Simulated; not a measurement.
Elastic-constant calculation, with input and output: ZnAg (part 1 of 2)

System: ZnAg (Pm-3m, 2 atoms in the cell).
Method: DFT, r2SCAN, PAW with the program's default frozen-core files, scalar-relativistic; elastic constants from stresses of strained cells, no spin polarisation.

The structure derives from an entry of the Crystallography Open Database. It belongs to a series of runs on one base structure; here: at 5 GPa, PAW files.

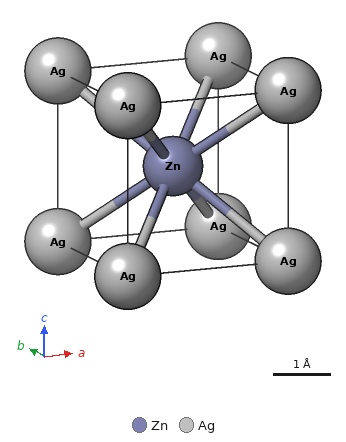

**Figure 1.** The input geometry (ball-and-stick view of the cell of the calculation, seen slightly off an axis). An atom can appear more than once, as a periodic image. Near neighbours in the periodic cell (some may lie outside the picture): Zn has 8 Ag at 2.68 Å; Ag has 8 Zn at 2.68 Å.

### Results in brief

```tsv
quantity	value
outcome	converged
space group (tolerance 0.01 Å)	Pm-3m (221)
electrons treated	31
free energy	−10929.6670 eV
Fermi energy	16.090 eV
pressure	4.97 GPa
largest force (length of the vector)	under 0.001 eV/Å
hardware	1 thread of Arm Neoverse V2, 24 GiB of memory available, shared host
wall time	3.2 min
peak memory	0.73 GiB
```

### Input
```yaml
crystal:
  lattice:
    - [3.09779954616, 0.0, 0.0]
    - [0.0, 3.09779954616, 0.0]
    - [0.0, 0.0, 3.09779954616]
  atoms:
    - { symbol: Zn, position: [0.5, 0.5, 0.5] }
    - { symbol: Ag, position: [0.0, 0.0, 0.0] }
kpoints:
  mp_grid: { grid: [16, 16, 16] }
scf:
  occupations: { method: fermi_dirac, width: 0.1 }
hamiltonian:
  xc: r2scan
  pseudopotentials: { kind: paw }
elastic:
  mode: relaxed_ion
  stencil: two_point
  amplitude: 0.005
```

Run as:
```bash
dft run input.yaml --threads 1 --pin off --max-ram 2560MiB --backend cpu --events-out ev --progress --plain --runs-dir out
```

### Output
```
Engine: dft, aarch64-unknown-linux-gnu
Pseudopotentials: kind: paw
Pseudopotential: Zn, paw, valence charge 12, recommended cutoff 500 eV (meta_gga), Zn.paw
Pseudopotential: Ag, paw, valence charge 19, recommended cutoff 500 eV (meta_gga), Ag.paw
Functional definition: r2SCAN
  parameter k0 = 0.174
  parameter k1 = 0.065
  parameter a1 = 4.9479
  exchange = r2scan_x(k0 = k0, k1 = k1, a1 = a1)
  correlation = r2scan_c
Crystal: 2 atoms, lattice volume = 29.728 Å³
Basis set: ecut = 500 eV, 739 PW (Γ), exchange–correlation on 96×96×96 points (64 copies of the dense FFT grid, shifted against one another)
Bands: 20, of which v1, the nominal top of the filled ones, is band 16 counted from 1 (15 counted from 0)
Symmetry: 48 space group operations
Space group: Pm-3m (ITA 221), of the structure as read, at distance tolerance 3.1e-5 Å
k-points: 165 of 4096
Non-local potential: Zn, projectors of the file, l = 0: 2, l = 1: 2, l = 2: 3, l = 3: 1
Non-local potential: Ag, projectors of the file, l = 0: 3, l = 1: 2, l = 2: 2, l = 3: 1
PAW form: soft (Blöchl's): semilocal exchange-correlation on the pseudo side does not see the compensation charge
PAW frozen core: Zn, regenerated for the run's functional (the file was generated under x = pbe(κ = 0.804, μ = 0.2195149727645171), c = pbe(β = 0.06672455060314922))
PAW frozen core: Ag, regenerated for the run's functional (the file was generated under x = pbe(κ = 0.804, μ = 0.2195149727645171), c = pbe(β = 0.06672455060314922))
PAW one-centre angular grid: Zn, 590 points (default); XC on 261 of its mesh's 2673 points in the sphere
PAW one-centre angular grid: Ag, 590 points (default); XC on 160 Gauss nodes
Initial density: superposition of atomic densities (neutral atoms: chi_scale 0, normalization atom), corrected by the library's trained network
Initial wavefunctions: pseudopotential atomic-orbital guess
Functional: x = r2scan, c = r2scan; τ floored in thin density (d = 2e-4 eV/Å³)
SCF iter   1: F=—  HF=-10929.678502 eV  |F-HF|=—  |Δ(HF+E_count)|=         —  Δρ=1.68e-2  dr2=4.62e-2  dr2_τ=2.34e-3  ethr=1.77e-3  ⟨swp⟩=5.1  Hψ=13829  notcnv=0
preconditioner: auto → none  [metal: Δε(μ)=0.056 eV  Ē_g=14.022 eV  σ=0.100 eV  W_gap=0.14  n_scr=6 (ndim 8)  ℏωp=32.7 eV  f_vac=0.000  D(μ)=0.50/eV (n_scr^D=0)  sad-step TF]
SCF iter   2: F=—  HF=-10929.668782 eV  |F-HF|=—  |Δ(HF+E_count)|=   9.72e-3  Δρ=3.71e-3  dr2=2.86e-3  dr2_τ=4.51e-4  ethr=1.49e-4  ⟨swp⟩=2.0  Hψ=7243  notcnv=0  defer=22
SCF iter   3: F=—  HF=-10929.667407 eV  |F-HF|=—  |Δ(HF+E_count)|=   1.38e-3  Δρ=3.28e-3  dr2=1.64e-3  dr2_τ=1.21e-4  ethr=9.22e-6  ⟨swp⟩=2.0  Hψ=5457  notcnv=0  defer=22
SCF iter   4: F=—  HF=-10929.667274 eV  |F-HF|=—  |Δ(HF+E_count)|=   1.32e-4  Δρ=1.86e-3  dr2=1.18e-3  dr2_τ=3.99e-5  ethr=5.30e-6  ⟨swp⟩=2.0  Hψ=5654  notcnv=0  defer=22
SCF iter   5: F=—  HF=-10929.666956 eV  |F-HF|=—  |Δ(HF+E_count)|=   3.19e-4  Δρ=4.05e-4  dr2=5.15e-5  dr2_τ=1.06e-6  ethr=3.80e-6  ⟨swp⟩=2.1  Hψ=4177  notcnv=0  defer=22
SCF iter   6: F=—  HF=-10929.666956 eV  |F-HF|=—  |Δ(HF+E_count)|=   5.21e-7  Δρ=7.83e-5  dr2=1.87e-6  dr2_τ=7.41e-8  ethr=1.66e-7  ⟨swp⟩=2.0  Hψ=5217  notcnv=0  defer=22
SCF iter   7: F=—  HF=-10929.666962 eV  |F-HF|=—  |Δ(HF+E_count)|=   5.74e-6  Δρ=1.51e-5  dr2=3.79e-8  dr2_τ=6.80e-10  ethr=6.03e-9  ⟨swp⟩=2.2  Hψ=5330  notcnv=0  defer=22
SCF iter   8: F=—  HF=-10929.666962 eV  |F-HF|=—  |Δ(HF+E_count)|=   1.20e-8  Δρ=1.61e-6  dr2=3.45e-10  dr2_τ=2.46e-11  ethr=1.22e-10  ⟨swp⟩=2.0  Hψ=5358  notcnv=0  defer=22
SCF iter   9: F=—  HF=-10929.666962 eV  |F-HF|=—  |Δ(HF+E_count)|=  9.17e-10  Δρ=1.44e-7  dr2=4.05e-12  dr2_τ=9.96e-13  ethr=1.11e-12  ⟨swp⟩=2.0  Hψ=5512  notcnv=0  defer=22
SCF iter  10: F=-10929.666962 eV  HF=-10929.666962 eV  |F-HF|=0.00e0  |Δ(HF+E_count)|=    0.00e0  Δρ=1.14e-8  dr2=1.61e-14  dr2_τ=3.37e-15  ethr=1.00e-12  ⟨swp⟩=4.3  Hψ=15119  notcnv=0
SCF 1 converged in 10 iterations: F = -10929.666962 eV  dr2 = 1.61e-14
  greatest PAW one-centre occupation: 1.000 electrons in one spin orbital (limit 2), on the Ag atom at site 1 (counted from 0), in its partial waves of l = 0
Initial density: handed on by an earlier stage of this run
Initial wavefunctions: those handed on with the density
iter 1 solved again at ethr=1.00e-12 eV; its pass at ethr=3.10e-3 eV (dr2=1.20e-14 eV) is discarded
SCF iter   1: F=—  HF=-10929.666962 eV  |F-HF|=—  |Δ(HF+E_count)|=         —  Δρ=1.14e-8  dr2=1.61e-14  dr2_τ=3.36e-15  ethr=1.00e-12  ⟨swp⟩=2.1  Hψ=16707  notcnv=0
preconditioner: auto → none  [metal: Δε(μ)=0.049 eV  Ē_g=13.872 eV  σ=0.100 eV  W_gap=0.12  n_scr=6 (ndim 8)  ℏωp=32.7 eV  f_vac=0.000  D(μ)=0.50/eV (n_scr^D=0)]
SCF iter   2: F=-10929.666962 eV  HF=-10929.666962 eV  |F-HF|=1.82e-12  |Δ(HF+E_count)|=  1.82e-12  Δρ=6.71e-9  dr2=5.90e-15  dr2_τ=4.74e-16  ethr=1.00e-12  ⟨swp⟩=5.0  Hψ=11846  notcnv=0
SCF 2 converged in 2 iterations: F = -10929.666962 eV  dr2 = 5.90e-15
Crystal: 2 atoms, lattice volume = 29.579 Å³
Symmetry: 16 space group operations
k-points: 405 of 4096
iter 1 solved again at ethr=8.61e-7 eV; its pass at ethr=3.10e-3 eV (dr2=2.67e-4 eV) is discarded
SCF iter   1: F=—  HF=-10929.660403 eV  |F-HF|=—  |Δ(HF+E_count)|=         —  Δρ=8.78e-4  dr2=2.64e-4  dr2_τ=1.15e-3  ethr=8.61e-7  ⟨swp⟩=2.1  Hψ=41678  notcnv=0  defer=11
preconditioner: auto → none  [metal: Δε(μ)=0.026 eV  Ē_g=13.912 eV  σ=0.100 eV  W_gap=0.06  n_scr=6 (ndim 8)  ℏωp=32.7 eV  f_vac=0.000  D(μ)=0.49/eV (n_scr^D=0)]
SCF iter   2: F=—  HF=-10929.662082 eV  |F-HF|=—  |Δ(HF+E_count)|=   1.68e-3  Δρ=8.82e-4  dr2=1.98e-4  dr2_τ=1.36e-5  ethr=8.50e-7  ⟨swp⟩=2.0  Hψ=14377  notcnv=0  defer=11
SCF iter   3: F=—  HF=-10929.662023 eV  |F-HF|=—  |Δ(HF+E_count)|=   5.88e-5  Δρ=2.20e-4  dr2=7.29e-6  dr2_τ=5.36e-7  ethr=6.37e-7  ⟨swp⟩=2.0  Hψ=10103  notcnv=0  defer=11
SCF iter   4: F=—  HF=-10929.662028 eV  |F-HF|=—  |Δ(HF+E_count)|=   4.76e-6  Δρ=1.03e-4  dr2=1.78e-6  dr2_τ=6.39e-8  ethr=2.35e-8  ⟨swp⟩=2.0  Hψ=14355  notcnv=0  defer=11
SCF iter   5: F=—  HF=-10929.662028 eV  |F-HF|=—  |Δ(HF+E_count)|=   5.78e-7  Δρ=6.43e-5  dr2=1.11e-6  dr2_τ=3.88e-8  ethr=5.76e-9  ⟨swp⟩=2.0  Hψ=12679  notcnv=0  defer=11
SCF iter   6: F=—  HF=-10929.662027 eV  |F-HF|=—  |Δ(HF+E_count)|=   2.65e-7  Δρ=1.50e-5  dr2=5.94e-8  dr2_τ=1.85e-9  ethr=3.58e-9  ⟨swp⟩=2.1  Hψ=10541  notcnv=0  defer=11
SCF iter   7: F=—  HF=-10929.662027 eV  |F-HF|=—  |Δ(HF+E_count)|=   1.78e-9  Δρ=2.20e-6  dr2=1.31e-9  dr2_τ=1.71e-11  ethr=1.92e-10  ⟨swp⟩=2.4  Hψ=13646  notcnv=0  defer=11
SCF iter   8: F=—  HF=-10929.662027 eV  |F-HF|=—  |Δ(HF+E_count)|=  4.26e-10  Δρ=8.07e-7  dr2=1.62e-10  dr2_τ=4.69e-12  ethr=4.23e-12  ⟨swp⟩=2.1  Hψ=12177  notcnv=0  defer=11
SCF iter   9: F=—  HF=-10929.662027 eV  |F-HF|=—  |Δ(HF+E_count)|=  3.64e-12  Δρ=2.13e-7  dr2=1.18e-11  dr2_τ=5.27e-13  ethr=5.23e-13 (applied; sched 1.00e-12)  ⟨swp⟩=2.3  Hψ=12291  notcnv=0  defer=28
SCF iter  10: F=-10929.662027 eV  HF=-10929.662027 eV  |F-HF|=1.82e-12  |Δ(HF+E_count)|=  1.82e-12  Δρ=8.93e-9  dr2=1.37e-14  dr2_τ=2.28e-15  ethr=1.00e-12  ⟨swp⟩=3.7  Hψ=36034  notcnv=0
SCF 3 converged in 10 iterations: F = -10929.662027 eV  dr2 = 1.37e-14
Crystal: 2 atoms, lattice volume = 29.876 Å³
Basis set: ecut = 500 eV, 747 PW (Γ), exchange–correlation on 96×96×96 points (64 copies of the dense FFT grid, shifted against one another)
iter 1 solved again at ethr=1.05e-10 eV; its pass at ethr=3.10e-3 eV (dr2=3.24e-8 eV) is discarded
SCF iter   1: F=—  HF=-10929.671251 eV  |F-HF|=—  |Δ(HF+E_count)|=         —  Δρ=1.10e-5  dr2=3.00e-8  dr2_τ=1.79e-7  ethr=1.05e-10  ⟨swp⟩=3.1  Hψ=45357  notcnv=0  defer=6
preconditioner: auto → none  [metal: Δε(μ)=0.018 eV  Ē_g=13.830 eV  σ=0.100 eV  W_gap=0.05  n_scr=6 (ndim 8)  ℏωp=32.6 eV  f_vac=0.000  D(μ)=0.50/eV (n_scr^D=0)]
SCF iter   2: F=—  HF=-10929.671252 eV  |F-HF|=—  |Δ(HF+E_count)|=   9.07e-7  Δρ=1.14e-5  dr2=3.18e-8  dr2_τ=1.64e-9  ethr=9.68e-11  ⟨swp⟩=2.1  Hψ=14478  notcnv=0  defer=6
SCF iter   3: F=—  HF=-10929.671252 eV  |F-HF|=—  |Δ(HF+E_count)|=   6.41e-9  Δρ=4.64e-6  dr2=3.82e-9  dr2_τ=2.26e-10  ethr=9.68e-11  ⟨swp⟩=2.1  Hψ=10104  notcnv=0  defer=6
SCF iter   4: F=—  HF=-10929.671252 eV  |F-HF|=—  |Δ(HF+E_count)|=   2.28e-9  Δρ=1.97e-6  dr2=6.71e-10  dr2_τ=4.88e-11  ethr=1.23e-11  ⟨swp⟩=2.2  Hψ=13523  notcnv=0  defer=6
SCF iter   5: F=—  HF=-10929.671252 eV  |F-HF|=—  |Δ(HF+E_count)|=  1.93e-10  Δρ=1.15e-6  dr2=2.69e-10  dr2_τ=5.23e-12  ethr=2.17e-12  ⟨swp⟩=2.0  Hψ=12765  notcnv=0  defer=6
SCF iter   6: F=—  HF=-10929.671252 eV  |F-HF|=—  |Δ(HF+E_count)|=  9.46e-11  Δρ=3.43e-7  dr2=3.25e-11  dr2_τ=7.95e-13  ethr=8.66e-13 (applied; sched 1.00e-12)  ⟨swp⟩=2.0  Hψ=11103  notcnv=0  defer=10
SCF iter   7: F=—  HF=-10929.671252 eV  |F-HF|=—  |Δ(HF+E_count)|=    0.00e0  Δρ=1.54e-7  dr2=6.81e-12  dr2_τ=8.46e-14  ethr=1.05e-13 (applied; sched 1.00e-12)  ⟨swp⟩=2.7  Hψ=12923  notcnv=0  defer=34
SCF iter   8: F=—  HF=-10929.671252 eV  |F-HF|=—  |Δ(HF+E_count)|=    0.00e0  Δρ=5.42e-8  dr2=8.30e-13  dr2_τ=1.53e-14  ethr=2.20e-14 (applied; sched 1.00e-12)  ⟨swp⟩=2.3  Hψ=11545  notcnv=0  defer=36
SCF iter   9: F=—  HF=-10929.671252 eV  |F-HF|=—  |Δ(HF+E_count)|=  3.64e-12  Δρ=2.33e-8  dr2=1.53e-13  dr2_τ=2.67e-15  ethr=2.68e-15 (applied; sched 1.00e-12)  ⟨swp⟩=2.1  Hψ=12491  notcnv=0  defer=36
SCF iter  10: F=-10929.671252 eV  HF=-10929.671252 eV  |F-HF|=3.64e-12  |Δ(HF+E_count)|=  5.46e-12  Δρ=4.63e-10  dr2=5.41e-17  dr2_τ=2.08e-18  ethr=1.00e-12  ⟨swp⟩=4.0  Hψ=28427  notcnv=0
SCF 4 converged in 10 iterations: F = -10929.671252 eV  dr2 = 5.41e-17
Crystal: 2 atoms, lattice volume = 29.727 Å³
Basis set: ecut = 500 eV, 741 PW (Γ), exchange–correlation on 96×96×96 points (64 copies of the dense FFT grid, shifted against one another)
Symmetry: 8 space group operations
k-points: 657 of 4096
iter 1 solved again at ethr=4.60e-8 eV; its pass at ethr=3.10e-3 eV (dr2=1.43e-5 eV) is discarded
```
